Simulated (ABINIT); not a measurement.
# Li2HN (R3m): G0W0 in ABINIT against the exchange cutoff

Wanted: the cheapest exchange cutoff that holds the gap of Li2HN (R3m).

Program: ABINIT 10.8.3. Level of theory: PBEsol and many-body steps on it, plane waves. Results are calculated unless marked as measured.

### Step 1. The structure

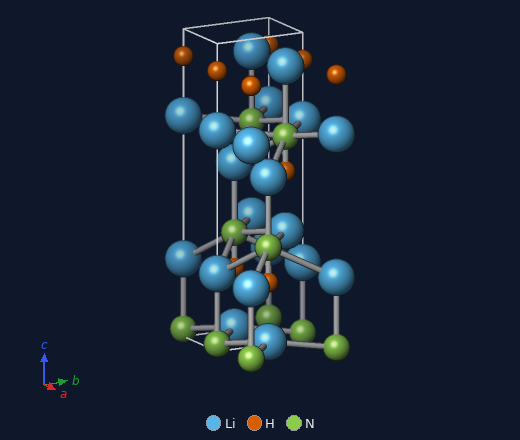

Start, viewed slightly off an axis; lithium blue, hydrogen orange, nitrogen green. 2×1×1 cells are drawn. This picture shows the conventional cell, with its axes. Bonds to atoms that aren't drawn are left out. Some periodic images of atoms are drawn too.

Structure file:

```cif
data_structure
_symmetry_space_group_name_H-M 'P 1'
_symmetry_Int_Tables_number 1
_cell_length_a 3.6773
_cell_length_b 3.6773
_cell_length_c 3.6773
_cell_angle_alpha 58.669
_cell_angle_beta 58.669
_cell_angle_gamma 58.669
_cell_volume 34.09
loop_
_atom_site_label
_atom_site_type_symbol
_atom_site_fract_x
_atom_site_fract_y
_atom_site_fract_z
_atom_site_occupancy
Li1 Li 0.28221 0.28221 0.28221 1
Li2 Li 0.74725 0.74725 0.74725 1
H3 H 0.08852 0.08852 0.08852 1
N4 N 0.97503 0.97503 0.97503 1
```

The cell and positions are those that the Materials Project relaxed with its own functionals (PBE, PBE+U or r2SCAN), kept fixed.

### Step 2. Screening, 4×4×4 mesh, 25 bands, screening to 106.1 eV

This step: ABINIT 10.8.3; RPA screening on PBEsol, plane waves, norm-conserving pseudopotentials.

The RPA dielectric matrix is built and inverted for each q.

Contents of run.abi:

```
acell 3*1.0 Angstrom
rprim 
  1.801550854310 1.040125870694 3.032341226900
  -1.801550854310 1.040125870694 3.032341226900
  0.000000000000 -2.080251741389 3.032341226900
ntypat 3
znucl 3 1 7
natom 4
typat 1 1 2 3
xred 
  0.282210000000 0.282210000000 0.282210000000
  0.747246000000 0.747246000000 0.747246000000
  0.088517000000 0.088517000000 0.088517000000
  0.975026000000 0.975026000000 0.975026000000
pp_dirpath "pseudos"
pseudos "Li.upf, H.upf, N.upf"
ecut 36
ngkpt 4 4 4
nshiftk 1
shiftk 0 0 0
kptopt 1
chksymbreak 0
istwfk *1
occopt 1
irdwfk 1
optdriver 3
nband 25
ecuteps 3.9
inclvkb 2
awtr 1
symchi 1
indata_prefix "in"
outdata_prefix "out"
tmpdata_prefix "tmp"
```

On the command line:

```sh
> OMP_NUM_THREADS=1 mpirun -n 4 abinit run.abi > log
```

The log of the run:

```text
.Version 10.8.3 of ABINIT. v10.8.2 released Aug 2026.

 Symmetries : space group R3 m (#160); Bravais hR (rhombohedral)
[... echo of the input left out ...]
== DATASET  1 ==================================================================
-   mpi_nproc: 4, omp_nthreads: 1 (-1 if OMP is not activated)

--- !DatasetInfo
iteration_state: {dtset: 1, }
dimensions: {natom: 4, nkpt: 13, mband: 25, nsppol: 1, nspinor: 1, nspden: 1, mpw: 2393, }
cutoff_energies: {ecut:  36.0, pawecutdg:  -1.0, }
electrons: {nelect:   1.20000000E+01, charge:   0.00000000E+00, occopt:   1.00000000E+00, tsmear:   1.00000000E-02, }

 SCREENING: Calculation of the susceptibility and dielectric matrices

 Based on a program developped by R.W. Godby, V. Olevano, G. Onida, and L. Reining.
 Incorporated in ABINIT by V. Olevano, G.-M. Rignanese, and M. Torrent.
.Using double precision arithmetic ; gwpc =  8

[... cell and pseudopotentials left out ...]
--------------------------------------------------------------------------------

 ==== K-mesh for the wavefunctions ====
 Number of points in the irreducible wedge :    13
[... list of points left out ...]
 Together with  6 symmetry operations and time-reversal symmetry
 yields    64 points in the full Brillouin Zone.

 ==== Q-mesh for the screening function ====
 Number of points in the irreducible wedge :    13
[... list of points left out ...]
 Together with  6 symmetry operations and time-reversal symmetry
 yields    64 points in the full Brillouin Zone.

 setmesh: FFT mesh size selected  =    25x   25x   25
          total number of points  =        15625

 vcoul_init : cutoff-mode = AUXILIARY_FUNCTION
 q-points for optical limit:   1
     1)      0.000010    0.000020    0.000030

- screening: taking advantage of time-reversal symmetry
- Maximum band index for partially occupied states nbvw = 6
- Remaining bands to be divided among processors   nbcw = 19
- Number of bands treated by each node ~4

 Number of electrons calculated from density =   12.0000; Expected =   12.0000
 average of density, n =  0.052158
 r_s =    1.6603
 omega_plasma =   22.0301 [eV]

 calculating chi0 at frequencies [eV] :
  1    0.000000E+00    0.000000E+00
  2    0.000000E+00    2.203013E+01

--------------------------------------------------------------------------------
  q-point number  1        q = ( 0.000000, 0.000000, 0.000000) [r.l.u.]
--------------------------------------------------------------------------------
[... chi0 elements left out ...]
 For q-point:  0.000010 0.000020 0.000030
  dielectric constant =   3.6227
  dielectric constant without local fields =   4.1214

  Average fulfillment of the sum rule on Im[epsilon] for q-point    1 :     35.04  [%]
[... wings left out ...]
  q-point number  2        q = ( 0.250000, 0.000000, 0.000000) [r.l.u.]
--------------------------------------------------------------------------------
[... chi0 elements left out ...]
  Average fulfillment of the sum rule on Im[epsilon] for q-point    2 :     57.25  [%]

 [... 11 further q-points ...]
```

Elapsed: 4.9 s, on 4 MPI ranks of Arm Neoverse V1, shared host; peak memory 0.42 GiB.

This step gave:

```
ε∞ with local fields, on this mesh, along the program's q direction : 3.623
the same without local fields                                       : 4.121
plasma frequency                                                    : 22.03 eV
plane waves in the screening matrix                                 : 71
```

Local fields lower ε∞ by 12 %. On a Γ-centred mesh this coarse the value itself is usually too large, while a short band sum pulls it down.

### Step 3. 3.6 Ha

This step: G0W0 on PBEsol, plane waves, norm-conserving pseudopotentials.

Edit run.abi of step 2 so:

```diff
@@ -25,8 +25,15 @@
 irdwfk 1
-optdriver 3
+optdriver 4
 nband 25
+gwcalctyp 0
+ecutsigx 3.6
+symsigma 1
+nkptgw 1
+kptgw 
+  0.0000000000 0.0000000000 0.0000000000
+bdgw 
+  5 8
 ecuteps 3.9
-inclvkb 2
-awtr 1
-symchi 1
+irdscr 1
+ppmodel 1
 indata_prefix "in"
```

The log of the run:

```text
.Version 10.8.3 of ABINIT. v10.8.2 released Aug 2026.

 Symmetries : space group R3 m (#160); Bravais hR (rhombohedral)
[... echo of the input left out ...]
== DATASET  1 ==================================================================
-   mpi_nproc: 4, omp_nthreads: 1 (-1 if OMP is not activated)

--- !DatasetInfo
iteration_state: {dtset: 1, }
dimensions: {natom: 4, nkpt: 13, mband: 25, nsppol: 1, nspinor: 1, nspden: 1, mpw: 2393, }
cutoff_energies: {ecut:  36.0, pawecutdg:  -1.0, }
electrons: {nelect:   1.20000000E+01, charge:   0.00000000E+00, occopt:   1.00000000E+00, tsmear:   1.00000000E-02, }

 SIGMA: Calculation of the GW corrections

 Based on a program developped by R.W. Godby, V. Olevano, G. Onida, and L. Reining.
 Incorporated in ABINIT by V. Olevano, G.-M. Rignanese, and M. Torrent.
.Using double precision arithmetic ; gwpc =  8

[... cell and pseudopotentials left out ...]
--------------------------------------------------------------------------------

 ==== K-mesh for the wavefunctions ====
 Number of points in the irreducible wedge :    13
[... list of points left out ...]
 Together with  6 symmetry operations and time-reversal symmetry
 yields    64 points in the full Brillouin Zone.

 ==== Q-mesh for screening function ====
 Number of points in the irreducible wedge :    13
[... list of points left out ...]
 Together with  6 symmetry operations and time-reversal symmetry
 yields    64 points in the full Brillouin Zone.

 vcoul_init : cutoff-mode = AUXILIARY_FUNCTION
 q-points for optical limit:   1
     1)      0.000010    0.000020    0.000030
 setmesh: FFT mesh size selected  =    25x   25x   25
          total number of points  =        15625

 Number of electrons calculated from density =   12.0000; Expected =   12.0000
 average of density, n =  0.052158
 r_s =    1.6603
 omega_plasma =   22.0301 [eV]

 === KS Band Gaps ===
  >>>> For spin  1
   Minimum direct gap =   2.4084 [eV], located at k-point      :   0.0000  0.0000  0.0000
   Fundamental gap    =   2.4084 [eV], Top of valence bands at :   0.0000  0.0000  0.0000
                                       Bottom of conduction at :   0.0000  0.0000  0.0000
 SIGMA fundamental parameters:
 PLASMON POLE MODEL  1
 number of plane-waves for SigmaX                   65
 number of plane-waves for SigmaC and W             65
 number of plane-waves for wavefunctions          2373
 number of bands                                    25
 number of independent spin polarizations            1
 number of spinorial components                      1
 number of k-points in IBZ                          13
 number of q-points in IBZ                          13
 number of symmetry operations                       6
 number of k-points in BZ                           64
 number of q-points in BZ                           64
 number of frequencies for dSigma/dE                 9
 frequency step for dSigma/dE [eV]                0.25
 number of omega for Sigma on real axis              0
 max omega for Sigma on real axis  [eV]           0.00
 zcut for avoiding poles [eV]                     0.10

 EPSILON^-1 parameters (SCR file):
 dimension of the eps^-1 matrix on file             71
 dimension of the eps^-1 matrix used                65
 number of plane-waves for wavefunctions          2373
 number of bands                                    25
 number of q-points in IBZ                          13
 number of frequencies                               2
 number of real frequencies                          1
 number of imag frequencies                          1

 matrix elements of self-energy operator (all in [eV])

 Perturbative Calculation

--- !SelfEnergy_ee
iteration_state: {dtset: 1, }
kpoint     : [   0.000,    0.000,    0.000, ]
spin       : 1
KS_gap     :    2.408
QP_gap     :    3.589
Delta_QP_KS:    1.181
data: !SigmaeeData |
     Band     E0 <VxcDFT>   SigX SigC(E0)      Z dSigC/dE  Sig(E)    E-E0       E
        5   1.344 -15.942 -18.698   3.525   0.775  -0.290 -15.346   0.596   1.940
        6   1.344 -15.942 -18.698   3.525   0.775  -0.290 -15.346   0.596   1.940
        7   3.753 -10.253  -4.976  -3.112   0.821  -0.218  -8.476   1.777   5.529
        8   8.129  -9.332  -3.718  -3.471   0.827  -0.210  -7.560   1.771   9.900

== END DATASET(S) ==============================================================
================================================================================

 -outvars: echo values of variables after computation  --------
           etotal      0.0000000000E+00
            nband          25
             nkpt          13
          spgroup         160
 [... the other variables as echoed above ...]

 Calculation completed.
```

Run time: 2.3 s. Hardware: 4 MPI ranks; peak memory 0.1 GiB.

This step gave:

- G0W0 gap on the points computed: 3.589 eV
- starting gap on the mesh: 2.408 eV
- k of the valence top: 0, 0, 0
- k of the conduction bottom: 0, 0, 0
- Z at the valence top: 0.775
- Z at the conduction bottom: 0.821
- least direct G0W0 gap on the computed points: 3.589 eV

### Step 4. 7.2 Ha

Edit run.abi of step 3 so:

```diff
@@ -28,3 +28,3 @@
 gwcalctyp 0
-ecutsigx 3.6
+ecutsigx 7.2
 symsigma 1
```

The log of the run:

```text
.Version 10.8.3 of ABINIT. v10.8.2 released Aug 2026.

 Symmetries : space group R3 m (#160); Bravais hR (rhombohedral)
[... echo of the input left out ...]
== DATASET  1 ==================================================================
-   mpi_nproc: 4, omp_nthreads: 1 (-1 if OMP is not activated)

--- !DatasetInfo
iteration_state: {dtset: 1, }
dimensions: {natom: 4, nkpt: 13, mband: 25, nsppol: 1, nspinor: 1, nspden: 1, mpw: 2393, }
cutoff_energies: {ecut:  36.0, pawecutdg:  -1.0, }
electrons: {nelect:   1.20000000E+01, charge:   0.00000000E+00, occopt:   1.00000000E+00, tsmear:   1.00000000E-02, }

 SIGMA: Calculation of the GW corrections

 Based on a program developped by R.W. Godby, V. Olevano, G. Onida, and L. Reining.
 Incorporated in ABINIT by V. Olevano, G.-M. Rignanese, and M. Torrent.
.Using double precision arithmetic ; gwpc =  8

[... cell and pseudopotentials left out ...]
--------------------------------------------------------------------------------

 ==== K-mesh for the wavefunctions ====
 Number of points in the irreducible wedge :    13
[... list of points left out ...]
 Together with  6 symmetry operations and time-reversal symmetry
 yields    64 points in the full Brillouin Zone.

 ==== Q-mesh for screening function ====
 Number of points in the irreducible wedge :    13
[... list of points left out ...]
 Together with  6 symmetry operations and time-reversal symmetry
 yields    64 points in the full Brillouin Zone.

 vcoul_init : cutoff-mode = AUXILIARY_FUNCTION
 q-points for optical limit:   1
     1)      0.000010    0.000020    0.000030
 setmesh: FFT mesh size selected  =    27x   27x   27
          total number of points  =        19683

 Number of electrons calculated from density =   12.0000; Expected =   12.0000
[...]
number of k-points in IBZ                          13
 number of q-points in IBZ                          13
 number of symmetry operations                       6
 number of k-points in BZ                           64
 number of q-points in BZ                           64
 number of frequencies for dSigma/dE                 9
 frequency step for dSigma/dE [eV]                0.25
 number of omega for Sigma on real axis              0
 max omega for Sigma on real axis  [eV]           0.00
 zcut for avoiding poles [eV]                     0.10

 EPSILON^-1 parameters (SCR file):
 dimension of the eps^-1 matrix on file             71
 dimension of the eps^-1 matrix used                71
 number of plane-waves for wavefunctions          2373
 number of bands                                    25
 number of q-points in IBZ                          13
 number of frequencies                               2
 number of real frequencies                          1
 number of imag frequencies                          1

 matrix elements of self-energy operator (all in [eV])

 Perturbative Calculation

--- !SelfEnergy_ee
iteration_state: {dtset: 1, }
kpoint     : [   0.000,    0.000,    0.000, ]
spin       : 1
KS_gap     :    2.408
QP_gap     :    3.787
Delta_QP_KS:    1.379
data: !SigmaeeData |
     Band     E0 <VxcDFT>   SigX SigC(E0)      Z dSigC/dE  Sig(E)    E-E0       E
        5   1.344 -15.942 -19.609   3.534   0.774  -0.291 -16.045  -0.103   1.241
        6   1.344 -15.942 -19.609   3.534   0.774  -0.291 -16.045  -0.103   1.241
        7   3.753 -10.253  -5.595  -3.104   0.820  -0.219  -8.977   1.275   5.028
        8   8.129  -9.332  -3.977  -3.468   0.827  -0.210  -7.772   1.559   9.688

== END DATASET(S) ==============================================================
================================================================================

 -outvars: echo values of variables after computation  --------
           etotal      0.0000000000E+00
            nband          25
             nkpt          13
          spgroup         160
 [... the other variables as echoed above ...]

 Calculation completed.
```

Elapsed: 2.3 s, on 4 MPI ranks; peak memory 0.1 GiB; 8.9 s of CPU time.

This step gave:

```yaml
g0w0_gap_on_the_points_computed: 3.787 eV
starting_gap_on_the_mesh: 2.408 eV
k_of_the_valence_top: 0, 0, 0
k_of_the_conduction_bottom: 0, 0, 0
z_at_the_valence_top: 0.774
z_at_the_conduction_bottom: 0.82
least_direct_g0w0_gap_on_the_computed_points: 3.787 eV
```

(Continued in part 2 of 2.)

[Paths, hosts, dates, memory and timing lines, banners, echoed tables and standing remarks are left out of the program output.]

[Logs are printed without paths, hosts, clocks, repeated set-up lines and the standing remarks that a program may print on its own settings, such as how far it seeks lower states.]

[Runs of the session that timed out or met a known fault of the program may be left out.]

[Hosts, paths, dates, database ids (printed as entryN), source tags and the programs' standing remarks are cut or masked in the printed files.]

[G0W0 gaps are taken among the corrected bands and points alone; a level outside them can change the order at an edge.]

[Where the unnamed code stands beside ABINIT at settings called matched, ABINIT's density can come from a denser mesh and the files from another edition; pairs whose starting gaps differed by over 0.03 eV were left out, so agreement reads better than it is.]
